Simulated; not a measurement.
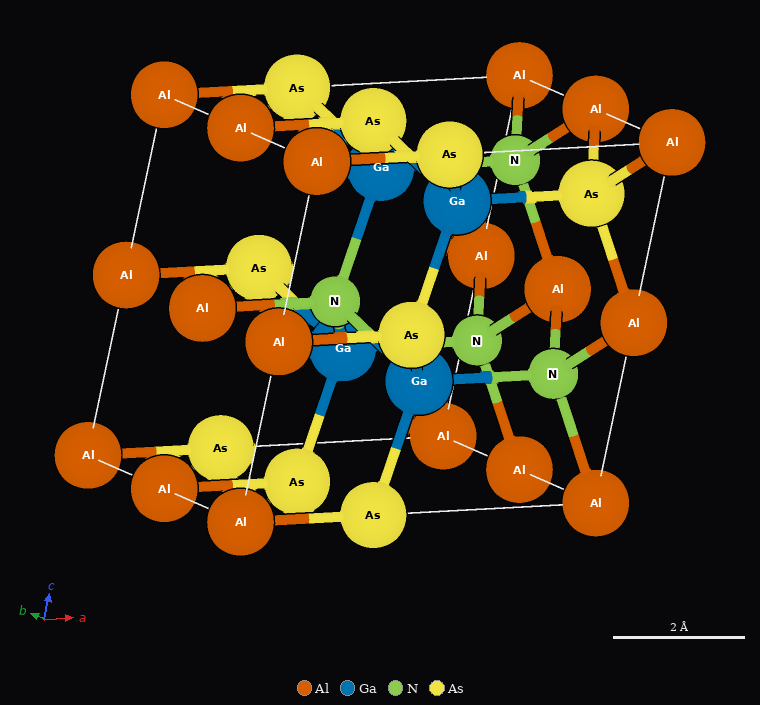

Figure 1. The input geometry (ball-and-stick view of the cell of the calculation, seen slightly off an axis). An atom can appear more than once, as a periodic image.

**AlGaAsN: geometry relaxation (part 1 of 3)**

- system: AlGaAsN (P3m1, 16 atoms in the cell)
- method: DFT LDA, scalar-relativistic, plane waves, PAW, no spin polarisation

The structure derives from a Materials Project entry. It belongs to a series of runs on one base structure; here: 4 of 8 N sites taken by As, cell and atoms relaxed.

Output:
```
Engine: dft, aarch64-unknown-linux-gnu
Pseudopotentials: kind: paw
Pseudopotential: Al, paw, valence charge 3, recommended cutoff 420 eV (normal), Al.paw
Pseudopotential: Ga, paw, valence charge 13, recommended cutoff 420 eV (normal), Ga.paw
Pseudopotential: N, paw, valence charge 5, recommended cutoff 420 eV (normal), N.paw
Pseudopotential: As, paw, valence charge 15, recommended cutoff 420 eV (normal), As.paw
Functional definition: SPW92
  exchange = slater_x
  correlation = pw_c
Crystal: 16 atoms, lattice volume = 251.191 Å³
Basis set: ecut = 420 eV, 4969 PW (Γ)
Bands: 88, of which v1, the nominal top of the filled ones, is band 72 counted from 1 (71 counted from 0)
Symmetry: 6 space group operations
Space group: P3m1 (ITA 156), of the structure as read, at distance tolerance 6.3e-5 Å
k-points: 34 of 216 (time reversal used)
Non-local potential: Al, projectors of the file, l = 0: 2, l = 1: 2, l = 2: 1
Non-local potential: Ga, projectors of the file, l = 0: 2, l = 1: 2, l = 2: 3, l = 3: 1
Non-local potential: N, projectors of the file, l = 0: 2, l = 1: 2, l = 2: 1
Non-local potential: As, projectors of the file, l = 0: 2, l = 1: 2, l = 2: 3, l = 3: 1
PAW form: soft (Blöchl's): semilocal exchange-correlation on the pseudo side does not see the compensation charge
PAW frozen core: Al, regenerated for the run's functional, and the local potential with it (the file was generated under x = pbe(κ = 0.804, μ = 0.2195149727645171), c = pbe(β = 0.06672455060314922))
PAW frozen core: Ga, regenerated for the run's functional, and the local potential with it (the file was generated under x = pbe(κ = 0.804, μ = 0.2195149727645171), c = pbe(β = 0.06672455060314922))
PAW frozen core: N, regenerated for the run's functional, and the local potential with it (the file was generated under x = pbe(κ = 0.804, μ = 0.2195149727645171), c = pbe(β = 0.06672455060314922))
PAW frozen core: As, regenerated for the run's functional, and the local potential with it (the file was generated under x = pbe(κ = 0.804, μ = 0.2195149727645171), c = pbe(β = 0.06672455060314922))
PAW one-centre angular grid: Al, 110 points (default); XC on 64 Gauss nodes
PAW one-centre angular grid: Ga, 590 points (default); XC on 64 Gauss nodes
PAW one-centre angular grid: N, 110 points (default); XC on 64 Gauss nodes
PAW one-centre angular grid: As, 590 points (default); XC on 64 Gauss nodes
Initial density: superposition of atomic densities (neutral atoms: chi_scale 0, normalization atom), corrected by the library's trained network
Initial wavefunctions: pseudopotential atomic-orbital guess
Functional: x = slater, c = lda
SCF iter   1: F=—  HF=-37469.674897 eV  |F-HF|=—  |Δ(HF+E_count)|=         —  Δρ=9.77e-3  dr2=3.14e-1  ethr=1.77e-3  ⟨swp⟩=6.7  Hψ=11904  notcnv=0  defer=45
preconditioner: auto → Resta (q_TF=auto, 2.487 Å⁻¹)  ε∞=4.1  [insulator: Δε(μ)=1.211 eV  Ē_g=13.550 eV  σ=0.020 eV  W_gap=1.00  n_scr=70 (ndim 8)  ℏωp=23.9 eV  f_vac=0.009  D(μ)=0.00/eV (n_scr^D=0)  ε∞_Penn≈4.1]
SCF iter   2: F=—  HF=-37469.615280 eV  |F-HF|=—  |Δ(HF+E_count)|=   5.96e-2  Δρ=3.75e-3  dr2=5.28e-2  ethr=2.18e-4  ⟨swp⟩=2.0  Hψ=3800  notcnv=0  defer=339
SCF iter   3: F=—  HF=-37469.603208 eV  |F-HF|=—  |Δ(HF+E_count)|=   1.21e-2  Δρ=9.57e-4  dr2=2.50e-3  ethr=3.67e-5  ⟨swp⟩=2.6  Hψ=3626  notcnv=0  defer=341
SCF iter   4: F=—  HF=-37469.602463 eV  |F-HF|=—  |Δ(HF+E_count)|=   7.46e-4  Δρ=3.53e-4  dr2=5.00e-4  ethr=1.74e-6  ⟨swp⟩=2.0  Hψ=4419  notcnv=0  defer=341
SCF iter   5: F=—  HF=-37469.602152 eV  |F-HF|=—  |Δ(HF+E_count)|=   3.11e-4  Δρ=1.20e-4  dr2=5.54e-5  ethr=3.47e-7  ⟨swp⟩=2.0  Hψ=4419  notcnv=0  defer=341
SCF iter   6: F=—  HF=-37469.602195 eV  |F-HF|=—  |Δ(HF+E_count)|=   4.27e-5  Δρ=4.54e-5  dr2=6.78e-6  ethr=3.85e-8  ⟨swp⟩=2.0  Hψ=4732  notcnv=0  defer=341
SCF iter   7: F=—  HF=-37469.602190 eV  |F-HF|=—  |Δ(HF+E_count)|=   4.51e-6  Δρ=1.40e-5  dr2=6.36e-7  ethr=4.71e-9  ⟨swp⟩=2.0  Hψ=5111  notcnv=0  defer=341
SCF iter   8: F=-37469.602190 eV  HF=-37469.602190 eV  |F-HF|=1.09e-7  |Δ(HF+E_count)|=   9.40e-8  Δρ=6.89e-6  dr2=8.12e-8  ethr=6.94e-11  ⟨swp⟩=11.3  Hψ=15114  notcnv=0
SCF 1 converged in 8 iterations: F = -37469.602190 eV  dr2 = 8.12e-8
  greatest PAW one-centre occupation: 0.999 electrons in one spin orbital (limit 2), on the As atom at site 14 (counted from 0), in its partial waves of l = 2
relax step   1: F+E_penalty+E_count = -37469.60219011 eV  Δ(F+E_penalty+E_count) = +0.000e0 eV  max|allowed force component| = 5.415e0 eV/Å  Δτ_max = 0.0000 Å  P = +8.365 GPa  Ω = 251.191 Å³  (8 SCF iters, dr2 threshold 1.00e-7 eV, accepted)
Crystal: 16 atoms, lattice volume = 254.326 Å³
Initial density: handed on by an earlier stage of this run
Initial wavefunctions: those handed on with the density
iter 1 solved again at ethr=3.88e-4 eV; its pass at ethr=3.10e-3 eV (dr2=5.59e-1 eV) is discarded
SCF iter   1: F=—  HF=-37474.718189 eV  |F-HF|=—  |Δ(HF+E_count)|=         —  Δρ=1.87e-2  dr2=5.62e-1  ethr=3.88e-4  ⟨swp⟩=2.9  Hψ=13088  notcnv=0
preconditioner: auto → Resta (q_TF=auto, 2.482 Å⁻¹)  ε∞=4.1  [insulator: Δε(μ)=0.468 eV  Ē_g=13.543 eV  σ=0.020 eV  W_gap=1.00  n_scr=70 (ndim 8)  ℏωp=23.7 eV  f_vac=0.010  D(μ)=0.00/eV (n_scr^D=0)  ε∞_Penn≈4.1]
SCF iter   2: F=—  HF=-37474.574291 eV  |F-HF|=—  |Δ(HF+E_count)|=   1.44e-1  Δρ=8.61e-3  dr2=1.31e-1  ethr=3.88e-4  ⟨swp⟩=3.3  Hψ=4777  notcnv=0  defer=1
SCF iter   3: F=—  HF=-37474.540993 eV  |F-HF|=—  |Δ(HF+E_count)|=   3.33e-2  Δρ=3.75e-3  dr2=3.35e-2  ethr=9.11e-5  ⟨swp⟩=3.7  Hψ=5781  notcnv=0  defer=9
SCF iter   4: F=—  HF=-37474.532400 eV  |F-HF|=—  |Δ(HF+E_count)|=   8.59e-3  Δρ=8.27e-4  dr2=3.48e-3  ethr=2.33e-5  ⟨swp⟩=2.9  Hψ=5525  notcnv=0  defer=95
SCF iter   5: F=—  HF=-37474.531499 eV  |F-HF|=—  |Δ(HF+E_count)|=   9.01e-4  Δρ=2.01e-4  dr2=1.20e-4  ethr=2.42e-6  ⟨swp⟩=2.0  Hψ=4782  notcnv=0  defer=95
SCF iter   6: F=—  HF=-37474.531533 eV  |F-HF|=—  |Δ(HF+E_count)|=   3.37e-5  Δρ=1.30e-4  dr2=3.21e-5  ethr=8.33e-8  ⟨swp⟩=2.0  Hψ=4883  notcnv=0  defer=95
SCF iter   7: F=—  HF=-37474.531506 eV  |F-HF|=—  |Δ(HF+E_count)|=   2.72e-5  Δρ=3.16e-5  dr2=2.76e-6  ethr=2.23e-8  ⟨swp⟩=2.0  Hψ=4793  notcnv=0  defer=95
SCF iter   8: F=-37474.531506 eV  HF=-37474.531506 eV  |F-HF|=8.46e-7  |Δ(HF+E_count)|=   8.04e-7  Δρ=1.26e-5  dr2=3.67e-7  ethr=1.11e-9  ⟨swp⟩=8.4  Hψ=14109  notcnv=0
SCF 2 converged in 8 iterations: F = -37474.531506 eV  dr2 = 3.67e-7
  greatest PAW one-centre occupation: 0.999 electrons in one spin orbital (limit 2), on the As atom at site 12 (counted from 0), in its partial waves of l = 2
relax step   2: F+E_penalty+E_count = -37474.53150562 eV  Δ(F+E_penalty+E_count) = -4.929e0 eV  max|allowed force component| = 2.105e0 eV/Å  Δτ_max = 0.1980 Å  P = +0.523 GPa  Ω = 254.326 Å³  energy of the carried Pulay correction = -4.465e-3 eV  (8 SCF iters, dr2 threshold 1.60e-6 eV, accepted)
Crystal: 16 atoms, lattice volume = 246.675 Å³
Basis set: ecut = 420 eV, 4837 PW (Γ)
iter 1 solved again at ethr=4.21e-4 eV; its pass at ethr=3.10e-3 eV (dr2=6.07e-1 eV) is discarded
SCF iter   1: F=—  HF=-37476.307997 eV  |F-HF|=—  |Δ(HF+E_count)|=         —  Δρ=1.96e-2  dr2=6.10e-1  ethr=4.21e-4  ⟨swp⟩=2.7  Hψ=14114  notcnv=0
preconditioner: auto → Kerker (q_TF=auto, 2.494 Å⁻¹)  [metal: Δε(μ)=0.019 eV  Ē_g=13.514 eV  σ=0.020 eV  W_gap=0.49  n_scr=70 (ndim 8)  ℏωp=24.1 eV  f_vac=0.005  D(μ)=2.13/eV (n_scr^D=8)]
SCF iter   2: F=—  HF=-37476.177213 eV  |F-HF|=—  |Δ(HF+E_count)|=   1.31e-1  Δρ=9.15e-3  dr2=1.75e-1  ethr=4.21e-4  ⟨swp⟩=2.7  Hψ=4197  notcnv=0
preconditioner: auto → Resta (q_TF=auto, 2.494 Å⁻¹)  ε∞=4.2  [insulator: Δε(μ)=0.034 eV  Ē_g=13.450 eV  σ=0.020 eV  W_gap=0.73  n_scr=70 (ndim 8)  ℏωp=24.1 eV  f_vac=0.005  D(μ)=1.44/eV (n_scr^D=0)  ε∞_Penn≈4.2]
SCF iter   3: F=—  HF=-37476.134397 eV  |F-HF|=—  |Δ(HF+E_count)|=   4.28e-2  Δρ=2.77e-3  dr2=3.05e-2  ethr=1.22e-4  ⟨swp⟩=3.8  Hψ=5071  notcnv=0
SCF iter   4: F=—  HF=-37476.128137 eV  |F-HF|=—  |Δ(HF+E_count)|=   6.26e-3  Δρ=1.02e-3  dr2=2.56e-3  ethr=2.12e-5  ⟨swp⟩=3.5  Hψ=5782  notcnv=0  defer=8
SCF iter   5: F=—  HF=-37476.126667 eV  |F-HF|=—  |Δ(HF+E_count)|=   1.47e-3  Δρ=3.39e-4  dr2=3.90e-4  ethr=1.78e-6  ⟨swp⟩=2.0  Hψ=5769  notcnv=0  defer=59
SCF iter   6: F=—  HF=-37476.126479 eV  |F-HF|=—  |Δ(HF+E_count)|=   1.88e-4  Δρ=9.30e-5  dr2=3.23e-5  ethr=2.71e-7  ⟨swp⟩=2.0  Hψ=4682  notcnv=0  defer=59
SCF iter   7: F=—  HF=-37476.126476 eV  |F-HF|=—  |Δ(HF+E_count)|=   3.75e-6  Δρ=4.39e-5  dr2=5.10e-6  ethr=2.24e-8  ⟨swp⟩=2.0  Hψ=5363  notcnv=0  defer=59
SCF iter   8: F=-37476.126473 eV  HF=-37476.126473 eV  |F-HF|=2.96e-7  |Δ(HF+E_count)|=   2.22e-6  Δρ=1.19e-5  dr2=3.57e-7  ethr=1.11e-9  ⟨swp⟩=7.6  Hψ=14314  notcnv=0
SCF 3 converged in 8 iterations: F = -37476.126473 eV  dr2 = 3.57e-7
relax step   3: F+E_penalty+E_count = -37476.12647311 eV  Δ(F+E_penalty+E_count) = -1.595e0 eV  max|allowed force component| = 5.144e-1 eV/Å  Δτ_max = 0.1962 Å  P = +0.899 GPa  Ω = 246.675 Å³  energy of the carried Pulay correction = +6.531e-3 eV  (8 SCF iters, dr2 threshold 1.60e-6 eV, accepted)
Crystal: 16 atoms, lattice volume = 247.852 Å³
Basis set: ecut = 420 eV, 4861 PW (Γ)
iter 1 solved again at ethr=1.00e-5 eV; its pass at ethr=3.10e-3 eV (dr2=1.45e-2 eV) is discarded
SCF iter   1: F=—  HF=-37476.183919 eV  |F-HF|=—  |Δ(HF+E_count)|=         —  Δρ=3.63e-3  dr2=1.47e-2  ethr=1.00e-5  ⟨swp⟩=3.4  Hψ=13562  notcnv=0
preconditioner: auto → Resta (q_TF=auto, 2.492 Å⁻¹)  ε∞=4.2  [insulator: Δε(μ)=0.045 eV  Ē_g=13.382 eV  σ=0.020 eV  W_gap=0.84  n_scr=70 (ndim 8)  ℏωp=24.1 eV  f_vac=0.007  D(μ)=1.33/eV (n_scr^D=0)  ε∞_Penn≈4.2]
SCF iter   2: F=—  HF=-37476.180358 eV  |F-HF|=—  |Δ(HF+E_count)|=   3.56e-3  Δρ=1.79e-3  dr2=3.47e-3  ethr=1.00e-5  ⟨swp⟩=2.9  Hψ=5233  notcnv=0
SCF iter   3: F=—  HF=-37476.179652 eV  |F-HF|=—  |Δ(HF+E_count)|=   7.06e-4  Δρ=2.36e-4  dr2=1.24e-4  ethr=2.41e-6  ⟨swp⟩=2.0  Hψ=5286  notcnv=0
SCF iter   4: F=—  HF=-37476.179673 eV  |F-HF|=—  |Δ(HF+E_count)|=   2.03e-5  Δρ=1.23e-4  dr2=3.24e-5  ethr=8.58e-8  ⟨swp⟩=2.0  Hψ=5438  notcnv=0
SCF iter   5: F=—  HF=-37476.179658 eV  |F-HF|=—  |Δ(HF+E_count)|=   1.45e-5  Δρ=4.44e-5  dr2=6.21e-6  ethr=2.25e-8  ⟨swp⟩=2.0  Hψ=4077  notcnv=0
SCF iter   6: F=-37476.179655 eV  HF=-37476.179656 eV  |F-HF|=6.78e-7  |Δ(HF+E_count)|=   2.36e-6  Δρ=1.47e-5  dr2=6.91e-7  ethr=1.11e-9  ⟨swp⟩=6.5  Hψ=13422  notcnv=0
SCF 4 converged in 6 iterations: F = -37476.179655 eV  dr2 = 6.91e-7
  greatest PAW one-centre occupation: 0.999 electrons in one spin orbital (limit 2), on the As atom at site 13 (counted from 0), in its partial waves of l = 2
relax step   4: F+E_penalty+E_count = -37476.17965521 eV  Δ(F+E_penalty+E_count) = -5.318e-2 eV  max|allowed force component| = 3.057e-1 eV/Å  Δτ_max = 0.0652 Å  P = +0.204 GPa  Ω = 247.852 Å³  energy of the carried Pulay correction = +4.818e-3 eV  (6 SCF iters, dr2 threshold 1.60e-6 eV, accepted)
Crystal: 16 atoms, lattice volume = 248.373 Å³
Basis set: ecut = 420 eV, 4897 PW (Γ)
iter 1 solved again at ethr=1.26e-5 eV; its pass at ethr=3.10e-3 eV (dr2=1.82e-2 eV) is discarded
SCF iter   1: F=—  HF=-37476.190491 eV  |F-HF|=—  |Δ(HF+E_count)|=         —  Δρ=3.88e-3  dr2=1.84e-2  ethr=1.26e-5  ⟨swp⟩=2.9  Hψ=13075  notcnv=0
preconditioner: auto → Kerker (q_TF=auto, 2.491 Å⁻¹)  [metal: Δε(μ)=0.006 eV  Ē_g=13.365 eV  σ=0.020 eV  W_gap=0.17  n_scr=70 (ndim 8)  ℏωp=24.0 eV  f_vac=0.005  D(μ)=2.56/eV (n_scr^D=8)]
SCF iter   2: F=—  HF=-37476.186654 eV  |F-HF|=—  |Δ(HF+E_count)|=   3.84e-3  Δρ=2.00e-3  dr2=5.75e-3  ethr=1.26e-5  ⟨swp⟩=2.1  Hψ=4762  notcnv=0
SCF iter   3: F=—  HF=-37476.185455 eV  |F-HF|=—  |Δ(HF+E_count)|=   1.20e-3  Δρ=5.39e-4  dr2=8.22e-4  ethr=3.99e-6  ⟨swp⟩=2.1  Hψ=4810  notcnv=0
SCF iter   4: F=—  HF=-37476.185346 eV  |F-HF|=—  |Δ(HF+E_count)|=   1.09e-4  Δρ=2.05e-4  dr2=2.15e-4  ethr=5.71e-7  ⟨swp⟩=2.0  Hψ=4928  notcnv=0
SCF iter   5: F=—  HF=-37476.185304 eV  |F-HF|=—  |Δ(HF+E_count)|=   4.16e-5  Δρ=1.09e-4  dr2=6.93e-5  ethr=1.49e-7  ⟨swp⟩=2.8  Hψ=4988  notcnv=0
SCF iter   6: F=—  HF=-37476.185281 eV  |F-HF|=—  |Δ(HF+E_count)|=   2.32e-5  Δρ=4.37e-5  dr2=1.91e-5  ethr=4.81e-8  ⟨swp⟩=2.0  Hψ=4621  notcnv=0
SCF iter   7: F=—  HF=-37476.185275 eV  |F-HF|=—  |Δ(HF+E_count)|=   5.98e-6  Δρ=1.49e-5  dr2=2.63e-6  ethr=1.32e-8  ⟨swp⟩=2.0  Hψ=4236  notcnv=0
SCF iter   8: F=-37476.185274 eV  HF=-37476.185274 eV  |F-HF|=5.39e-7  |Δ(HF+E_count)|=   6.82e-7  Δρ=8.84e-6  dr2=3.55e-7  ethr=1.11e-9  ⟨swp⟩=6.8  Hψ=13682  notcnv=0
SCF 5 converged in 8 iterations: F = -37476.185274 eV  dr2 = 3.55e-7
relax step   5: F+E_penalty+E_count = -37476.18527374 eV  Δ(F+E_penalty+E_count) = -5.619e-3 eV  max|allowed force component| = 2.900e-1 eV/Å  Δτ_max = 0.0987 Å  P = -0.095 GPa  Ω = 248.373 Å³  energy of the carried Pulay correction = +4.062e-3 eV  (8 SCF iters, dr2 threshold 1.60e-6 eV, accepted)
Crystal: 16 atoms, lattice volume = 248.120 Å³
Basis set: ecut = 420 eV, 4885 PW (Γ)
iter 1 solved again at ethr=2.75e-6 eV; its pass at ethr=3.10e-3 eV (dr2=3.96e-3 eV) is discarded
```

Time and hardware: the LDA cell relaxation behind this (16 atoms in its input) took 5.3 min of wall time on 2 threads of Arm Neoverse V2, with a peak memory of 0.88 GiB. Launch command: `dft run input.yaml --threads 2 --pin off --max-ram 5120MiB --backend cpu --events-out ev --progress --plain --runs-dir out`. The host was shared with other jobs. The program was a development build.
